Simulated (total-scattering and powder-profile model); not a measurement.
# Thermal motion in the pair distribution function of BaPb₃

BaPb₃, cubic, space group Pm3̄m (No. 221); a = 5.124 Å (computed by DFT). G(r) was computed for X-rays from the same positions with three strengths of thermal motion, and cut at Q = 20 Å⁻¹, which leaves small ripples.

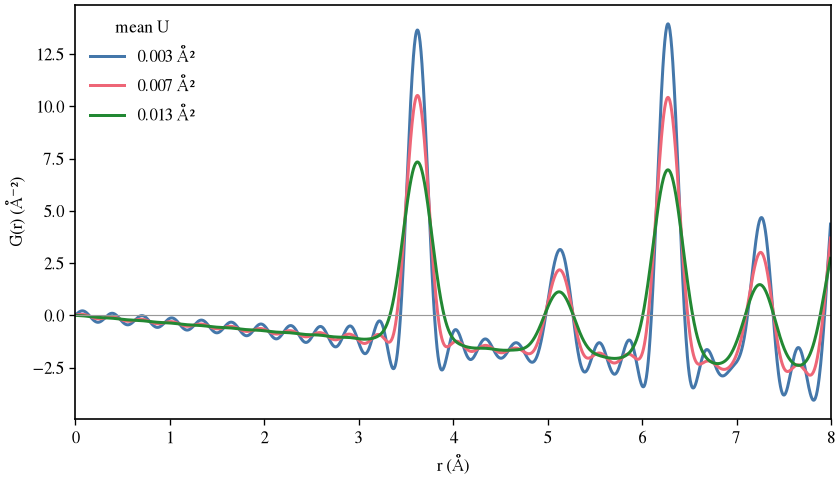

The highest peak shown, at 6.27 Å, sinks from 13.9 to 7.0 Å⁻² as the mean square displacement of the atoms (along one direction) goes from 0.003 to 0.013 Å². A pair's distance spreads by the displacements of both atoms, so its peak has the variance Uᵢ + Uⱼ; the number of pairs, and with it the area, stays. The model lets near neighbours move partly together, which keeps the first peaks sharper than the far ones. Whether BaPb₃ takes this structure at room conditions isn't tested here.
